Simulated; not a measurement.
Molecular dynamics, with input and output: C3H9As

The run: molecular dynamics of C3H9As (AsH2(iPr)). Method and program: RKS PBE-d3bj/def2-SVP.

The geometry comes from this level: r2SCAN-D4/def2-SVP.

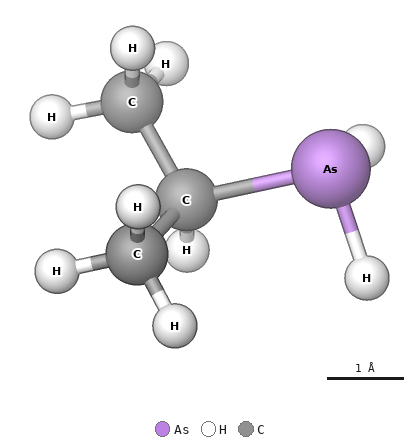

*The input geometry (ball-and-stick view, seen at a tilt).*

Bond lengths as drawn: As–C 2.01 Å, As–H 1.53 Å, C–C 1.53 Å and C–H 1.10 Å.

Input file:
```yaml
crystal:
  periodic: [false, false, false]
  atoms:
    - {symbol: As, position_ang: [0.888367, 1.556542, 0.741839]}
    - {symbol: H, position_ang: [2.184764, 1.546997, -0.064843]}
    - {symbol: H, position_ang: [0.297293, 2.658954, -0.133820]}
    - {symbol: C, position_ang: [0.036808, 0.048538, -0.270968]}
    - {symbol: C, position_ang: [-1.458292, 0.019215, 0.031941]}
    - {symbol: C, position_ang: [0.723522, -1.261360, 0.103782]}
    - {symbol: H, position_ang: [0.189225, 0.247773, -1.344884]}
    - {symbol: H, position_ang: [-1.958827, 0.955346, -0.263053]}
    - {symbol: H, position_ang: [-1.645091, -0.137879, 1.108198]}
    - {symbol: H, position_ang: [-1.948568, -0.806675, -0.512414]}
    - {symbol: H, position_ang: [0.265155, -2.108341, -0.435964]}
    - {symbol: H, position_ang: [1.797096, -1.251216, -0.143538]}
    - {symbol: H, position_ang: [0.628546, -1.467893, 1.183714]}
basis:
  gaussian: {orbitals: def2-SVP}
hamiltonian: {xc: {name: PBE}, dispersion: d3bj}
md: {timestep: 0.5 fs, n_steps: 15, ensemble: nvt_langevin, temperature: 500, initial_velocities: maxwell_boltzmann, friction: 0.01, seed: 853}
scf: {omitted_lower_state_checks: [starts]}
```

Run as:
```bash
dft run in.yaml --threads 4 --pin off --events-out ev --progress --plain --max-ram 3916MiB
```

What the program printed:
```
Functional definition: PBE
  name "PBE"
  cite "Perdew, Burke & Ernzerhof, Phys. Rev. Lett. 77, 3865 (1996) doi:10.1103/PhysRevLett.77.3865"
  parent pbe
  parameter kappa = 0.804
  parameter beta = 0.06672455060314922
  exchange = pbe_x(kappa = kappa, mu = beta*pi^2/3)
  correlation = pbe_c(beta = beta)
these checks for a lower state are left out or cut short: starts
1359 factors; their error is unknown
mean field evaluation 1: about -64063.5616 eV, gradient 6.8e1 eV
mean field evaluation 2: about -64036.5056 eV, gradient 1.2e2 eV
mean field evaluation 4: about -64075.1163 eV, gradient 9.8e0 eV
mean field evaluation 8: about -64075.3503 eV, gradient 2.7e-1 eV
mean field evaluation 16: about -64075.2768 eV, gradient 4.7e-4 eV
mean field -64075.27676461 eV, -2354.7229893170 hartree, gradient 2.0e-5 eV, S^2 0.000000; 0 other end points of the search recorded, 0 dependent functions left out
the calculation of the forces begins
reference -64075.27679684 eV, -2354.7229905014 hartree; 30, 30 occupied and 89, 89 virtual orbitals, 1359 factors
md step     0: t =     0.00 fs  T =   461.5 K  F+E_penalty+E_count = -64075.56226911 eV  E_kin = 0.775560 eV  (28 SCF iters)
these checks for a lower state are left out or cut short: starts, cluster_reference, orbital_swaps, neighbouring_geometries, increment
1359 factors; their error is unknown
mean field -64075.25041235 eV, -2354.7220208891 hartree, gradient 2.0e-5 eV, S^2 0.000000; 0 other end points of the search recorded, 0 dependent functions left out
[... from here on the field's lines of each further geometry are left out, up to the last ...]
md step     1: t =     0.50 fs  T =   460.2 K  F+E_penalty+E_count = -64075.53631128 eV  E_kin = 0.773292 eV  (29 SCF iters)
md step     2: t =     1.00 fs  T =   438.3 K  F+E_penalty+E_count = -64075.48747951 eV  E_kin = 0.736499 eV  (29 SCF iters)
md step     3: t =     1.50 fs  T =   413.9 K  F+E_penalty+E_count = -64075.43029603 eV  E_kin = 0.695537 eV  (29 SCF iters)
md step     4: t =     2.00 fs  T =   386.7 K  F+E_penalty+E_count = -64075.38179971 eV  E_kin = 0.649739 eV  (29 SCF iters)
md step     5: t =     2.50 fs  T =   382.0 K  F+E_penalty+E_count = -64075.35055884 eV  E_kin = 0.641845 eV  (29 SCF iters)
md step     6: t =     3.00 fs  T =   383.7 K  F+E_penalty+E_count = -64075.33549346 eV  E_kin = 0.644845 eV  (29 SCF iters)
md step     7: t =     3.50 fs  T =   375.8 K  F+E_penalty+E_count = -64075.32804814 eV  E_kin = 0.631459 eV  (29 SCF iters)
md step     8: t =     4.00 fs  T =   392.6 K  F+E_penalty+E_count = -64075.31695869 eV  E_kin = 0.659724 eV  (29 SCF iters)
md step     9: t =     4.50 fs  T =   369.2 K  F+E_penalty+E_count = -64075.29227703 eV  E_kin = 0.620366 eV  (29 SCF iters)
md step    10: t =     5.00 fs  T =   334.4 K  F+E_penalty+E_count = -64075.25195014 eV  E_kin = 0.561886 eV  (29 SCF iters)
md step    11: t =     5.50 fs  T =   317.3 K  F+E_penalty+E_count = -64075.19962175 eV  E_kin = 0.533224 eV  (29 SCF iters)
md step    12: t =     6.00 fs  T =   292.6 K  F+E_penalty+E_count = -64075.14287787 eV  E_kin = 0.491602 eV  (29 SCF iters)
md step    13: t =     6.50 fs  T =   257.6 K  F+E_penalty+E_count = -64075.09072502 eV  E_kin = 0.432808 eV  (30 SCF iters)
md step    14: t =     7.00 fs  T =   226.8 K  F+E_penalty+E_count = -64075.04628340 eV  E_kin = 0.381130 eV  (30 SCF iters)
the calculation of the forces begins
reference -64074.72641098 eV, -2354.7027641939 hartree; 30, 30 occupied and 89, 89 virtual orbitals, 1359 factors
these checks for a lower state are left out or cut short: starts
1359 factors; their error is unknown
mean field -64074.72637837 eV, -2354.7027629955 hartree, gradient 2.5e-5 eV, S^2 0.000000; 0 other end points of the search recorded, 0 dependent functions left out
the calculation of the forces begins
reference -64074.72641098 eV, -2354.7027641939 hartree; 30, 30 occupied and 89, 89 virtual orbitals, 1359 factors
md step    15: t =     7.50 fs  T =   212.9 K  F+E_penalty+E_count = -64075.01213168 eV  E_kin = 0.357757 eV  (12 SCF iters)
```

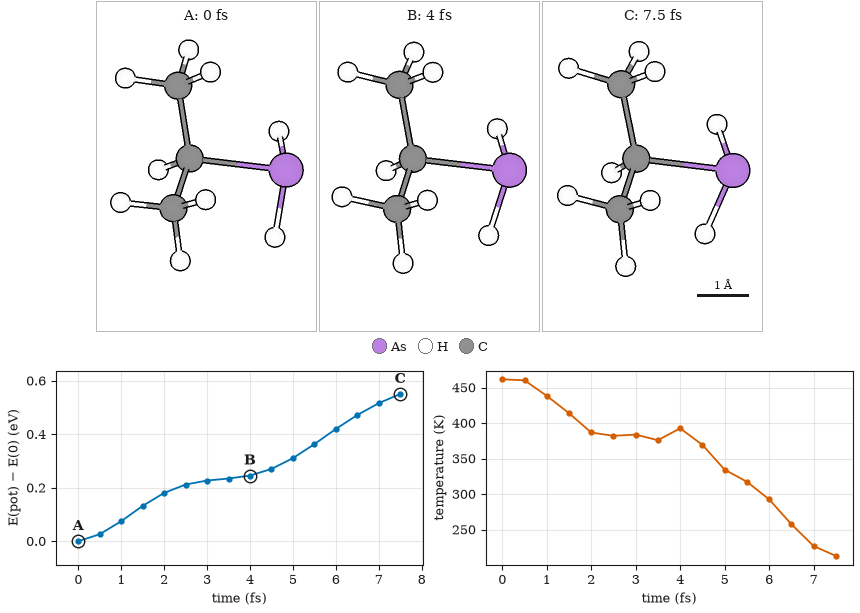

*Frames of the molecular dynamics (ball-and-stick, seen at a tilt) above the curves, on which the letters mark them.*

The trajectory kept here has 16 frames over 7.5 fs. The temperature starts at 462 K, ranges from 213 to 462 K and averages 300 K over the second half. The potential energy ends 0.550 eV above its first value. After an unweighted best fit of the last frame on the first, the root-mean-square displacement is 0.15 Å, and H2 has moved furthest (0.26 Å).

```
Total energy: -64075.01216429 eV, -2354.7132654345 hartree
Atom 0 at     0.888403     1.566145     0.763452 Å, force     0.071300     0.053364    -0.717284 eV/Å
Atom 1 at     2.051216     1.436528    -0.294228 Å, force    -0.154343     0.354156     0.560264 eV/Å
Atom 2 at     0.118307     2.550640    -0.172125 Å, force     0.256793     0.066664     0.280391 eV/Å
Atom 3 at     0.049020     0.011993    -0.239158 Å, force    -0.231915     1.883326    -1.205074 eV/Å
Atom 4 at    -1.494738    -0.012781    -0.062218 Å, force     0.092850     1.515323     0.210242 eV/Å
Atom 5 at     0.757531    -1.239062     0.074952 Å, force     0.716434    -1.886111     1.419591 eV/Å
Atom 6 at     0.329654     0.357140    -1.276637 Å, force    -0.480097    -0.493132     0.325249 eV/Å
Atom 7 at    -1.877595     1.059502    -0.313194 Å, force     0.244123    -1.534961     0.248374 eV/Å
Atom 8 at    -1.680776    -0.163189     1.023697 Å, force    -0.269373    -0.030388    -0.007064 eV/Å
Atom 9 at    -2.125350    -0.772092    -0.612926 Å, force     0.754639     0.313459     0.027639 eV/Å
Atom 10 at     0.180671    -1.958841    -0.521381 Å, force     0.379481    -0.987072    -0.128822 eV/Å
Atom 11 at     1.893550    -1.380325    -0.066333 Å, force    -1.309719     0.633055    -0.339681 eV/Å
Atom 12 at     0.609076    -1.526945     1.166893 Å, force    -0.070173     0.112316    -0.673825 eV/Å
Dipole moment:    -0.081287    -0.137907    -0.117967 e Å
Checks for a lower state left out: starts
```

Trajectory as extended XYZ (Å, eV, eV/Å), 8 of the 16 frames kept, from step=0 to step=15:
```
13
Properties=species:S:1:pos:R:3:forces:R:3 step=0 time_fs=0.0 energy=-64075.56227 temperature=461.5
As    0.8884    1.5565    0.7418   -0.0480  -0.0565   0.4085
H     2.1848    1.5470   -0.0648    0.2234   0.0052  -0.1506
H     0.2973    2.6590   -0.1338   -0.0955   0.1934  -0.1615
C     0.0368    0.0485   -0.2710   -0.0458  -0.0765   0.0480
C    -1.4583    0.0192    0.0319    0.1275   0.0267  -0.0343
C     0.7235   -1.2614    0.1038   -0.0377   0.1225  -0.0396
H     0.1892    0.2478   -1.3449    0.0333   0.0466  -0.2017
H    -1.9588    0.9553   -0.2631   -0.1184   0.1972  -0.0608
H    -1.6451   -0.1379    1.1082   -0.0525  -0.0321   0.2269
H    -1.9486   -0.8067   -0.5124   -0.1112  -0.1764  -0.1074
H     0.2652   -2.1083   -0.4360   -0.0950  -0.1861  -0.1066
H     1.7971   -1.2512   -0.1435    0.2331  -0.0089  -0.0492
H     0.6285   -1.4679    1.1837   -0.0132  -0.0551   0.2283
13
Properties=species:S:1:pos:R:3:forces:R:3 step=2 time_fs=1.0 energy=-64075.48748 temperature=438.3
As    0.8883    1.5581    0.7444    0.0647  -0.3151   0.5129
H     2.1619    1.5284   -0.0986    0.2389   0.0474  -0.1076
H     0.2815    2.6271   -0.1317   -0.2126   0.4543  -0.3228
C     0.0389    0.0419   -0.2676   -0.1605   0.1638   0.4033
C    -1.4642    0.0160    0.0190    0.8487  -0.1751   0.4362
C     0.7320   -1.2556    0.1008   -1.3211  -0.5364  -0.3954
H     0.2020    0.2662   -1.3219    0.0868   0.0620  -0.6261
H    -1.9385    0.9439   -0.2604   -0.4595   0.8916  -0.2830
H    -1.6481   -0.1380    1.0922   -0.1050  -0.0771   0.3583
H    -1.9682   -0.7854   -0.5169   -0.2738  -0.6150  -0.4072
H     0.2344   -2.0938   -0.4603    0.2968   0.1606   0.2436
H     1.7833   -1.2764   -0.1211    1.1343   0.0737  -0.3937
H     0.6325   -1.4740    1.1672   -0.1379  -0.1346   0.5813
13
Properties=species:S:1:pos:R:3:forces:R:3 step=4 time_fs=2.0 energy=-64075.38180 temperature=386.7
As    0.8886    1.5597    0.7469    0.2079  -0.4909   0.5335
H     2.1431    1.5122   -0.1326    0.1893   0.0869  -0.0230
H     0.2642    2.5992   -0.1329   -0.2999   0.6438  -0.4326
C     0.0408    0.0355   -0.2638   -0.2138   0.4725   0.4278
C    -1.4693    0.0125    0.0063    1.3250  -0.3710   0.7566
C     0.7388   -1.2493    0.0974   -1.9792  -1.1191  -0.6423
H     0.2170    0.2853   -1.3073    0.0882   0.0275  -0.7433
H    -1.9195    0.9404   -0.2582   -0.6814   1.3810  -0.4322
H    -1.6501   -0.1376    1.0785   -0.1541  -0.1235   0.4281
H    -1.9914   -0.7686   -0.5266   -0.3335  -0.8405  -0.5672
H     0.2038   -2.0758   -0.4841    0.6615   0.3790   0.5281
H     1.7854   -1.3023   -0.0991    1.4315   0.1351  -0.5850
H     0.6319   -1.4810    1.1555   -0.2415  -0.1809   0.7514
13
Properties=species:S:1:pos:R:3:forces:R:3 step=6 time_fs=3.0 energy=-64075.33549 temperature=383.7
As    0.8887    1.5610    0.7497    0.2960  -0.4764   0.3790
H     2.1262    1.4965   -0.1678    0.0996   0.1286   0.0991
H     0.2449    2.5842   -0.1392   -0.2832   0.6356  -0.3897
C     0.0433    0.0292   -0.2595   -0.2672   0.8374   0.2109
C    -1.4741    0.0092   -0.0061    1.3261  -0.3330   0.7454
C     0.7441   -1.2432    0.0938   -1.7675  -1.6665  -0.6267
H     0.2359    0.3040   -1.2970    0.0373  -0.0495  -0.6605
H    -1.9031    0.9531   -0.2622   -0.6343   1.2608  -0.3979
H    -1.6515   -0.1392    1.0672   -0.2017  -0.1364   0.4190
H    -2.0207   -0.7609   -0.5410   -0.1844  -0.7097  -0.5075
H     0.1822   -2.0564   -0.5041    0.9085   0.4428   0.7048
H     1.8049   -1.3280   -0.0818    0.9524   0.2369  -0.5883
H     0.6278   -1.4869    1.1528   -0.2816  -0.1705   0.6125
13
Properties=species:S:1:pos:R:3:forces:R:3 step=9 time_fs=4.5 energy=-64075.29228 temperature=369.2
As    0.8888    1.5626    0.7538    0.3271  -0.2794  -0.0209
H     2.1031    1.4764   -0.2197   -0.0612   0.1969   0.3089
H     0.2058    2.5707   -0.1529   -0.1320   0.4442  -0.1692
C     0.0465    0.0207   -0.2509   -0.2945   1.4732  -0.5476
C    -1.4816    0.0018   -0.0243    0.7476   0.3729   0.3894
C     0.7490   -1.2371    0.0866   -0.5755  -2.2302  -0.0751
H     0.2673    0.3312   -1.2918   -0.1433  -0.2734  -0.1484
H    -1.8923    0.9932   -0.2789   -0.1955   0.1032  -0.1008
H    -1.6532   -0.1432    1.0542   -0.2763  -0.1220   0.2981
H    -2.0660   -0.7643   -0.5667    0.2417  -0.2155  -0.2118
H     0.1688   -2.0188   -0.5219    0.9489   0.1441   0.6487
H     1.8496   -1.3605   -0.0700   -0.3658   0.4635  -0.4398
H     0.6178   -1.4975    1.1583   -0.2211  -0.0773   0.0684
13
Properties=species:S:1:pos:R:3:forces:R:3 step=11 time_fs=5.5 energy=-64075.19962 temperature=317.3
As    0.8888    1.5636    0.7568    0.3091  -0.1346  -0.3184
H     2.0896    1.4644   -0.2517   -0.1698   0.2482   0.4523
H     0.1751    2.5640   -0.1606    0.0048   0.2915   0.0024
C     0.0474    0.0164   -0.2456   -0.2536   1.7786  -0.9677
C    -1.4861   -0.0037   -0.0365    0.3596   0.8578   0.1153
C     0.7515   -1.2357    0.0822    0.1390  -2.3732   0.4346
H     0.2903    0.3464   -1.2884   -0.2870  -0.4149   0.1536
H    -1.8889    1.0209   -0.2937    0.0587  -0.6762   0.0881
H    -1.6580   -0.1477    1.0436   -0.3139  -0.1052   0.2498
H    -2.0910   -0.7707   -0.5848    0.5182   0.1001  -0.0232
H     0.1691   -1.9971   -0.5236    0.8275  -0.1754   0.4498
H     1.8761   -1.3756   -0.0677   -1.0411   0.5915  -0.3574
H     0.6121   -1.5084    1.1630   -0.1516   0.0119  -0.2792
13
Properties=species:S:1:pos:R:3:forces:R:3 step=13 time_fs=6.5 energy=-64075.09073 temperature=257.6
As    0.8886    1.5649    0.7600    0.2248  -0.0314  -0.5541
H     2.0718    1.4507   -0.2774   -0.2000   0.3044   0.5402
H     0.1441    2.5554   -0.1672    0.1348   0.1729   0.1496
C     0.0489    0.0131   -0.2416   -0.2534   1.9501  -1.2152
C    -1.4905   -0.0085   -0.0493    0.1579   1.2190   0.0583
C     0.7540   -1.2361    0.0782    0.5833  -2.2664   0.9328
H     0.3123    0.3551   -1.2844   -0.4116  -0.4980   0.3391
H    -1.8831    1.0439   -0.3048    0.1918  -1.2092   0.1976
H    -1.6679   -0.1547    1.0333   -0.3082  -0.0747   0.1402
H    -2.1112   -0.7732   -0.6015    0.6963   0.2834   0.0629
H     0.1738   -1.9770   -0.5219    0.6212  -0.5700   0.1697
H     1.8904   -1.3824   -0.0664   -1.3315   0.6492  -0.3312
H     0.6094   -1.5179    1.1646   -0.1053   0.0708  -0.4899
13
Properties=species:S:1:pos:R:3:forces:R:3 step=15 time_fs=7.5 energy=-64075.01213 temperature=212.9
As    0.8884    1.5661    0.7635    0.0713   0.0534  -0.7173
H     2.0512    1.4365   -0.2942   -0.1543   0.3542   0.5603
H     0.1183    2.5506   -0.1721    0.2568   0.0667   0.2804
C     0.0490    0.0120   -0.2392   -0.2319   1.8833  -1.2051
C    -1.4947   -0.0128   -0.0622    0.0929   1.5153   0.2102
C     0.7575   -1.2391    0.0750    0.7164  -1.8861   1.4196
H     0.3297    0.3571   -1.2766   -0.4801  -0.4931   0.3252
H    -1.8776    1.0595   -0.3132    0.2441  -1.5350   0.2484
H    -1.6808   -0.1632    1.0237   -0.2694  -0.0304  -0.0071
H    -2.1254   -0.7721   -0.6129    0.7546   0.3135   0.0276
H     0.1807   -1.9588   -0.5214    0.3795  -0.9871  -0.1288
H     1.8936   -1.3803   -0.0663   -1.3097   0.6331  -0.3397
H     0.6091   -1.5269    1.1669   -0.0702   0.1123  -0.6738
```

Key numbers:

- outcome: finished
- mean temperature over the second half: 300 K
- trajectory: 15 steps, 7.5 fs
- ensemble: nvt_langevin
- temperature in the input: 500 K
- time step: 0.5 fs
- potential energy (last step): −64075.0122 eV
- mean-field energy (last step): −64074.7264 eV
- dispersion energy (last step): −0.2858 eV
- SCF solution under orbital rotations (last step): stable
- largest force (length of the vector) (last step): 2.467 eV/Å
- dipole moment (last step): 0.96 D
- hardware: 4 threads of Arm Neoverse V1, 23 GiB of memory available, shared host
- wall time: 22 s (CPU time 82 s)
- peak memory: 0.17 GiB

Remarks:

So short a trajectory is not equilibrated. The logged temperature at the start can lie below the typed one, since it is counted over all degrees of freedom. The temperature stays far from the 500 K of the thermostat over the second half: the run isn't equilibrated.
